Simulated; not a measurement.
Geometry relaxation of MoSi2

System: MoSi2 (I4/mmm, 3 atoms in the cell).
Method: DFT, PBE, plane waves, PAW, no spin polarisation.

The structure derives from an entry of the Crystallography Open Database. Figures and captions count atoms from 1; the log counts them from 0 in places.

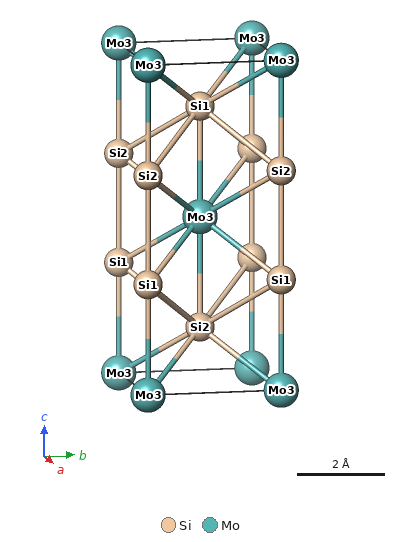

*The input geometry (ball-and-stick view of the cell 2 times as large as that of the calculation, set on its symmetry axes, seen slightly off an axis; atoms are numbered from 1 in the order of the input).*

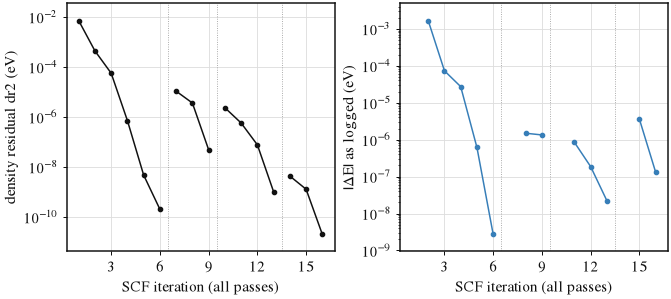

*Convergence of the self-consistent field: density residual dr2 and size of the energy change against the SCF iteration. The dotted lines part the SCF passes of the relaxation: geometry steps, rejected trials and re-solves on a re-selected basis.*

The passes take 6, 3, 4 and 3 iterations.

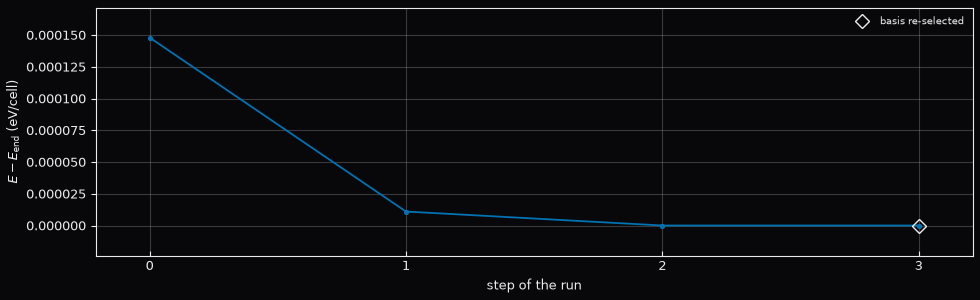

*Progress of the relaxation, step by step (the first geometry is step 0 here and step 1 in the log).*

The energy falls by 0.1 meV per cell of the calculation in 2 geometry steps. Largest force component: 0.042 eV/Å at the start, 0.0053 eV/Å at the end. The pressure goes from 14.62 to 14.55 GPa. No atom moves by more than 0.005 Å relative to the cell. Among the contacts that change: Si1–Si2 2.554 → 2.560 Å. The space group stays I4/mmm (No. 139). A last SCF at the same geometry on a re-selected plane-wave basis shifts the energy by next to nothing (0.0 meV per cell of the calculation). (Atoms are counted from 1 in the order of the input.)

The input and output of the run follow.

## Input file
```yaml
crystal:
  lattice:
    - [-1.5743876331, 1.5743876331, 3.8620402289]
    - [1.5743876331, -1.5743876331, 3.8620402289]
    - [1.5743876331, 1.5743876331, -3.8620402289]
  atoms:
    - { symbol: Si, position: [0.3346757235, 0.3346757235, 0.0] }
    - { symbol: Si, position: [0.6653242765, 0.6653242765, 0.0] }
    - { symbol: Mo, position: [0.0, 0.0, 0.0] }
basis:
  ecutwfc: 420
  ecutrho_ratio: 6
kpoints:
  mp_grid: { grid: [9, 9, 9] }
hamiltonian:
  xc: pbe
scf:
  occupations: { method: gaussian, width: 0.1 }
output:
  forces: true
  eigenvalues: true
  stress: true
relax:
  adjacent_minimum: "off"
  f_tol: 0.02
  max_steps: 30
  cell: { stress_tol: 0.1, fix: [volume] }
  max_displacement: 0.5
```

Launched with:
```bash
dft run input.yaml --threads 1 --pin off --max-ram 2560MiB --backend cpu --events-out ev --progress --plain --runs-dir out
```

## Output
```
The last accepted step is kept in [file] (removed where the run ends without a failure and the disk answers)
basis.fft_grid_basis auto: the FFT boxes are laid along the combinations [[1, 0, 1], [0, 1, 1], [0, 0, 1]] of the cell's own vectors, 3.149, 3.149 and 4.458 Å long. The dense box has 27×27×40 points. Along the cell's own vectors, as sized, it would have 40×40×40, 2.19 times as many. Of the 16 symmetry operations that the crystal satisfies within crystal.symmetry.tolerance (time reversal apart; of a slab, those that keep its plane) the dense box along the cell's own vectors carries 16, and the one as laid loses 12 of those. basis.fft_grid_basis: typed keeps the cell's own vectors: state it where this run's energies or levels are differenced outside the engine with another run's, or held beside a run that keeps those vectors.
Engine: dft, x86_64-unknown-linux-gnu
Pseudopotentials: kind: paw
Pseudopotential: Si, paw, valence charge 4, recommended cutoff 420 eV (normal), Si.paw
Pseudopotential: Mo, paw, valence charge 14, recommended cutoff 420 eV (normal), Mo.paw
Functional definition: PBE
  parameter kappa = 0.804
  parameter beta = 0.06672455060314922
  exchange = pbe_x(kappa = kappa, mu = beta*pi^2/3)
  correlation = pbe_c(beta = beta)
Crystal: 3 atoms, lattice volume = 38.291 Å³
Basis set: ecut = 420 eV, 761 PW (Γ), FFT grids on a1+a3, a2+a3, a3, exchange–correlation on 54×54×80 points (8 copies of the dense FFT grid, shifted against one another)
Bands: 15, of which v1, the nominal top of the filled ones, is band 11 counted from 1 (10 counted from 0)
Symmetry: 16 space group operations
Space group: I4/mmm (ITA 139), of the structure as read, at distance tolerance 3.4e-5 Å
k-points: 75 of 729
Non-local potential: Si, projectors of the file, l = 0: 2, l = 1: 2, l = 2: 2
Non-local potential: Mo, projectors of the file, l = 0: 3, l = 1: 2, l = 2: 2, l = 3: 1
PAW form: soft (Blöchl's): semilocal exchange-correlation on the pseudo side does not see the compensation charge
PAW one-centre angular grid: Si, 110 points (default); XC on 64 Gauss nodes
PAW one-centre angular grid: Mo, 590 points (default); XC on 64 Gauss nodes
Initial density: superposition of atomic densities (neutral atoms: chi_scale 0, normalization atom), corrected by the library's trained network
Initial wavefunctions: pseudopotential atomic-orbital guess
Functional: x = pbe(κ = 0.804, μ = 0.2195149727645171), c = pbe(β = 0.06672455060314922)
SCF iter   1: F=—  HF=-6229.021819 eV  |F-HF|=—  |Δ(HF+E_count)|=         —  Δρ=4.53e-3  dr2=7.12e-3  ethr=1.77e-3  ⟨swp⟩=5.1  Hψ=6406  notcnv=0
preconditioner: auto → none  [insulator: Δε(μ)=0.168 eV  Ē_g=8.068 eV  σ=0.100 eV  W_gap=0.52  n_scr=10 (ndim 8)  ℏωp=22.5 eV  f_vac=0.000  D(μ)=0.32/eV (n_scr^D=0)  ε∞_Penn≈8.7]
SCF iter   2: F=—  HF=-6229.020153 eV  |F-HF|=—  |Δ(HF+E_count)|=   1.67e-3  Δρ=1.82e-3  dr2=4.37e-4  ethr=3.24e-5  ⟨swp⟩=2.2  Hψ=2421  notcnv=0
SCF iter   3: F=—  HF=-6229.020226 eV  |F-HF|=—  |Δ(HF+E_count)|=   7.30e-5  Δρ=7.13e-4  dr2=5.60e-5  ethr=1.99e-6  ⟨swp⟩=1.3  Hψ=1259  notcnv=0
SCF iter   4: F=—  HF=-6229.020253 eV  |F-HF|=—  |Δ(HF+E_count)|=   2.72e-5  Δρ=8.62e-5  dr2=7.11e-7  ethr=2.54e-7  ⟨swp⟩=2.0  Hψ=1658  notcnv=0
iter 5 did not close the SCF: its close was put off for the readings that it lacked (scf_convergence_deferred on its scf_iter line)
SCF iter   5: F=-6229.020253 eV  HF=-6229.020253 eV  |F-HF|=1.46e-9  |Δ(HF+E_count)|=   6.13e-7  Δρ=5.87e-6  dr2=4.71e-9  ethr=3.23e-9  ⟨swp⟩=2.0  Hψ=1935  notcnv=0
SCF iter   6: F=-6229.020253 eV  HF=-6229.020253 eV  |F-HF|=4.27e-11  |Δ(HF+E_count)|=   2.72e-9  Δρ=1.09e-6  dr2=2.02e-10  ethr=2.14e-11  ⟨swp⟩=2.1  Hψ=3420  notcnv=0
SCF 1 converged in 6 iterations: F = -6229.020253 eV  dr2 = 2.02e-10
  greatest PAW one-centre occupation: 0.998 electrons in one spin orbital (limit 2), on the Mo atom at site 2 (counted from 0), in its partial waves of l = 0
relax step   1: F+E_penalty+E_count = -6229.02025344 eV  Δ(F+E_penalty+E_count) = +0.000e0 eV  max|allowed force component| = 4.224e-2 eV/Å  Δτ_max = 0.0000 Å  P = +14.619 GPa  Ω = 38.291 Å³  fix = [volume]  reactions: volume +14.619 GPa  (6 SCF iters, dr2 threshold 1.00e-7 eV, accepted)
Initial density: handed on by an earlier stage of this run
Initial wavefunctions: those handed on with the density
iter 1 solved again at ethr=2.64e-8 eV; its pass at ethr=3.10e-3 eV (dr2=5.81e-6 eV) is discarded
SCF iter   1: F=—  HF=-6229.020393 eV  |F-HF|=—  |Δ(HF+E_count)|=         —  Δρ=2.06e-4  dr2=1.07e-5  ethr=2.64e-8  ⟨swp⟩=2.9  Hψ=6941  notcnv=0
preconditioner: auto → Kerker (q_TF=auto, 2.488 Å⁻¹)  [metal: Δε(μ)=0.018 eV  Ē_g=8.064 eV  σ=0.100 eV  W_gap=0.10  n_scr=10 (ndim 8)  ℏωp=22.5 eV  f_vac=0.000  D(μ)=0.28/eV (n_scr^D=0)]
SCF iter   2: F=—  HF=-6229.020391 eV  |F-HF|=—  |Δ(HF+E_count)|=   1.49e-6  Δρ=1.12e-4  dr2=3.60e-6  ethr=2.64e-8  ⟨swp⟩=1.8  Hψ=1674  notcnv=0
SCF iter   3: F=-6229.020390 eV  HF=-6229.020390 eV  |F-HF|=1.99e-8  |Δ(HF+E_count)|=   1.34e-6  Δρ=1.28e-5  dr2=4.86e-8  ethr=1.36e-9  ⟨swp⟩=2.8  Hψ=4409  notcnv=0
SCF 2 converged in 3 iterations: F = -6229.020390 eV  dr2 = 4.86e-8
relax step   2: F+E_penalty+E_count = -6229.02038997 eV  Δ(F+E_penalty+E_count) = -1.365e-4 eV  max|allowed force component| = 1.107e-2 eV/Å  Δτ_max = 0.0014 Å  P = +14.553 GPa  Ω = 38.291 Å³  fix = [volume]  reactions: volume +14.553 GPa  (3 SCF iters, dr2 threshold 3.00e-7 eV, accepted)
iter 1 solved again at ethr=8.33e-9 eV; its pass at ethr=3.10e-3 eV (dr2=1.83e-6 eV) is discarded
SCF iter   1: F=—  HF=-6229.020400 eV  |F-HF|=—  |Δ(HF+E_count)|=         —  Δρ=5.49e-5  dr2=2.33e-6  ethr=8.33e-9  ⟨swp⟩=2.0  Hψ=6711  notcnv=0
preconditioner: auto → Kerker (q_TF=auto, 2.488 Å⁻¹)  [metal: Δε(μ)=0.018 eV  Ē_g=8.064 eV  σ=0.100 eV  W_gap=0.10  n_scr=10 (ndim 8)  ℏωp=22.5 eV  f_vac=0.000  D(μ)=0.29/eV (n_scr^D=0)]
SCF iter   2: F=—  HF=-6229.020401 eV  |F-HF|=—  |Δ(HF+E_count)|=   8.46e-7  Δρ=2.73e-5  dr2=5.71e-7  ethr=8.33e-9  ⟨swp⟩=2.1  Hψ=1414  notcnv=0
SCF iter   3: F=—  HF=-6229.020401 eV  |F-HF|=—  |Δ(HF+E_count)|=   1.86e-7  Δρ=8.50e-6  dr2=7.64e-8  ethr=2.60e-9  ⟨swp⟩=2.5  Hψ=1622  notcnv=0
SCF iter   4: F=-6229.020401 eV  HF=-6229.020401 eV  |F-HF|=4.68e-10  |Δ(HF+E_count)|=   2.22e-8  Δρ=1.99e-6  dr2=1.01e-9  ethr=1.93e-10  ⟨swp⟩=4.0  Hψ=3587  notcnv=0
SCF 3 converged in 4 iterations: F = -6229.020401 eV  dr2 = 1.01e-9
relax step   3: F+E_penalty+E_count = -6229.02040077 eV  Δ(F+E_penalty+E_count) = -1.080e-5 eV  max|allowed force component| = 5.346e-3 eV/Å  Δτ_max = 0.0003 Å  P = +14.555 GPa  Ω = 38.291 Å³  energy of the carried Pulay correction = +9.431e-16 eV  fix = [volume]  reactions: volume +14.555 GPa  (4 SCF iters, dr2 threshold 4.25e-8 eV, accepted)
Initial wavefunctions: pseudopotential atomic-orbital guess (no wavefunctions were taken with the density)
iter 1 solved again at ethr=2.78e-8 eV; its pass at ethr=3.10e-3 eV (dr2=6.12e-6 eV) is discarded
SCF iter   1: F=—  HF=-6229.020398 eV  |F-HF|=—  |Δ(HF+E_count)|=         —  Δρ=2.54e-5  dr2=4.30e-9  ethr=2.78e-8  ⟨swp⟩=3.1  Hψ=9693  notcnv=0
SCF iter   2: F=—  HF=-6229.020401 eV  |F-HF|=—  |Δ(HF+E_count)|=   3.60e-6  Δρ=1.28e-5  dr2=1.28e-9  ethr=1.95e-11  ⟨swp⟩=2.1  Hψ=1682  notcnv=0
SCF iter   3: F=-6229.020401 eV  HF=-6229.020401 eV  |F-HF|=1.82e-12  |Δ(HF+E_count)|=   1.32e-7  Δρ=2.65e-7  dr2=2.00e-11  ethr=1.00e-12  ⟨swp⟩=3.1  Hψ=3985  notcnv=0
SCF 4 converged in 3 iterations: F = -6229.020401 eV  dr2 = 2.00e-11
relax step   4: F+E_penalty+E_count = -6229.02040137 eV  Δ(F+E_penalty+E_count) = -5.969e-7 eV  max|allowed force component| = 5.348e-3 eV/Å  Δτ_max = 0.0000 Å  P = +14.555 GPa  Ω = 38.291 Å³  fix = [volume]  reactions: volume +14.555 GPa  stress off target by 3.56e-2 GPa on what of the cell is left free  SCF on the basis re-selected at this cell (its energy is not comparable with the rows above)  (3 SCF iters)
basis re-selected at this cell: Δ(F+E_penalty+E_count) = -5.969e-7 eV, ΔP = -0.000 GPa vs the last step (what re-selecting the basis moved, of the pressure what is left beyond the Pulay correction that the steps carried, after the strain that the cell walked since its last selection, with what the two solves' SCF thresholds leave and, on support functions, any second-order correction that the steps lacked; it is no measure of the basis error at this ecutwfc). This SCF's stress stands 3.56e-2 GPa from its target on what of the cell is left free (relax.cell.stress_tol is 1.00e-1 GPa) and its largest allowed force component is 5.35e-3 eV/Å (relax.f_tol is 2.00e-2 eV/Å): within both
SCF converged after 3 iterations
Free energy (F): -6229.020401 eV
Harris-Foulkes:  -6229.020401 eV  (|F-HF|=1.82e-12)
Internal energy: -6229.018981 eV  (E = F + TS)
E sigma→0 (E₀):  -6229.019691 eV
Entropy (-TS):   -0.001420 eV (-0.473 meV/atom)
Fermi energy:    16.853215 eV
--- Per-component energies (eV) ---
  E_band       = -27.773566
  E_kinetic    = 536.266855
  E_local      = -1115.232968  (includes V_loc(G=0)·N_el)
  E_nonlocal   = 193.541633
  E_hartree    = 419.206378
  E_xc         = -300.337505
  E_vxc        = -331.298138  (∫ρ·V_xc dr)
  E_paw        = -4227.240828  (= ΣΔE_a)
  E_vpaw       = -149.463688  (= ΣTr[D̂ρ^β])
  E_aug_tail   = -0.000000  (compensation charges beyond the density's cutoff)
  E_ewald      = -1735.222546
  E_smearing   = -0.001420  (= −TS)
  E_closure    = -0.000000  (closes the sum)
  Σ components = -6229.020401   (vs F -6229.020401, Δ=0.00e0)
--- Forces (eV/Å), atoms counted from 1 ---
  atom   1  Si    -0.00000000    -0.00000000    -0.00534754
  atom   2  Si     0.00000000    -0.00000000     0.00534754
  atom   3  Mo     0.00000000     0.00000000     0.00000000
  max |Σ_I F_I| component: 1.18e-16 eV/Å
--- Stress (GPa, compression-positive) ---
       14.572756       0.000000      -0.000000
        0.000000      14.572756      -0.000000
        0.000000       0.000000      14.519330
  P = ⅓ Tr σ = 14.5549 GPa (145.549 kbar)
--- Band table (eV; the first three rows and the last of 75) ---
  k-point 0: bands = ["-43.7273", "-17.9242", "-17.8025", "-17.8025", "3.1014", "10.2328", "13.5438", "13.6463", "14.1660", "14.1660", "17.3450", "19.9156", "20.3834", "20.6450", "20.6450"]
  k-point 1: bands = ["-43.7218", "-17.9169", "-17.8385", "-17.8333", "3.4984", "10.5798", "12.5199", "13.2505", "13.7792", "15.2489", "16.0213", "19.5752", "20.4570", "20.5948", "20.8227"]
  k-point 2: bands = ["-43.7081", "-17.9233", "-17.9105", "-17.8988", "4.6122", "11.1680", "11.7365", "11.7434", "14.2035", "14.2309", "15.4225", "19.8226", "20.4996", "20.7813", "20.9322"]
  k-point 74: bands = ["-43.7238", "-17.9500", "-17.8415", "-17.8009", "5.1946", "6.7876", "12.8413", "14.2482", "15.9523", "15.9964", "16.3611", "16.5739", "17.9618", "22.1557", "22.6791"]
--- Relaxed structure (3 steps of the walk, 3 accepted, 1 SCFs on fresh bases) ---
  F+E_penalty+E_count = -6229.02040137 eV   max|allowed force component| = 5.348e-3 eV/Å   (the final SCF, on the basis selected at the relaxed cell)
  cell:  # Å, volume = 38.2913 Å³
    - [-1.5736014745906233, 1.5736014745906233, 3.8659000806637858]
    - [1.5736014745906233, -1.5736014745906233, 3.8659000806637858]
    - [1.5736014745906233, 1.5736014745906233, -3.8659000806637858]
  atoms:
    - { symbol: Si, position: [0.3344609622295261, 0.3344609622295261, 2.2013163753859036e-35] }
    - { symbol: Si, position: [0.6655390377704741, 0.6655390377704741, 1.5818530182316377e-35] }
    - { symbol: Mo, position: [3.185646570173394e-37, -3.3767853643838004e-35, -3.3449288986820663e-35] }
```

## Trajectory as extended XYZ (Å, eV, eV/Å), 4 frames, from step=1 to step=4
```
3
Lattice="-1.5744 1.5744 3.8620 1.5744 -1.5744 3.8620 1.5744 1.5744 -3.8620" Properties=species:S:1:pos:R:3:forces:R:3 step=1 energy=-6229.02025 pressure_GPa=14.62
Si    0.0000    0.0000    2.5851    0.0000   0.0000  -0.0422
Si    0.0000    0.0000    5.1390    0.0000   0.0000   0.0422
Mo    0.0000    0.0000    0.0000    0.0000   0.0000   0.0000
3
Lattice="-1.5734 1.5734 3.8667 1.5734 -1.5734 3.8667 1.5734 1.5734 -3.8667" Properties=species:S:1:pos:R:3:forces:R:3 step=2 energy=-6229.02039 pressure_GPa=14.55
Si    0.0000    0.0000    2.5868    0.0000   0.0000  -0.0111
Si    0.0000    0.0000    5.1467    0.0000   0.0000   0.0111
Mo    0.0000    0.0000    0.0000    0.0000   0.0000   0.0000
3
Lattice="-1.5736 1.5736 3.8659 1.5736 -1.5736 3.8659 1.5736 1.5736 -3.8659" Properties=species:S:1:pos:R:3:forces:R:3 step=3 energy=-6229.02040 pressure_GPa=14.55
Si    0.0000    0.0000    2.5860    0.0000   0.0000  -0.0053
Si    0.0000    0.0000    5.1458    0.0000   0.0000   0.0053
Mo    0.0000    0.0000    0.0000    0.0000   0.0000   0.0000
3
Lattice="-1.5736 1.5736 3.8659 1.5736 -1.5736 3.8659 1.5736 1.5736 -3.8659" Properties=species:S:1:pos:R:3:forces:R:3 step=4 energy=-6229.02040 pressure_GPa=14.55
Si    0.0000    0.0000    2.5860    0.0000   0.0000  -0.0053
Si    0.0000    0.0000    5.1458    0.0000   0.0000   0.0053
Mo    0.0000    0.0000    0.0000    0.0000   0.0000   0.0000
```

## Results in brief

```tsv
quantity	value
outcome	converged
space group (tolerance 0.01 Å)	I4/mmm (139)
electrons treated	22
free energy	−6229.0204 eV
Fermi energy	16.853 eV
gap on the k-point mesh	none (metallic)
pressure	14.55 GPa
final volume	38.29 Å³
largest force (length of the vector) at the end	0.005 eV/Å
final cell	a = 4.461 Å, b = 4.461 Å, c = 4.461 Å, α = 138.69°, β = 138.69°, γ = 59.85°
hardware	1 thread of AMD EPYC (Zen 3), 189 GiB of memory available, shared host
wall time	14 s
peak memory	0.38 GiB
```

## Remarks

Settings chosen away from the usual ones: relax.f_tol set to 0.02 (from 0.01); relax.max_displacement set to 0.5; kpoints.mp_grid.grid set to [9, 9, 9] (from [18, 18, 18]); basis.ecutrho_ratio set to 6. These settings are looser than, or depart from, a standard set-up, so the numbers are not reference values for this system.
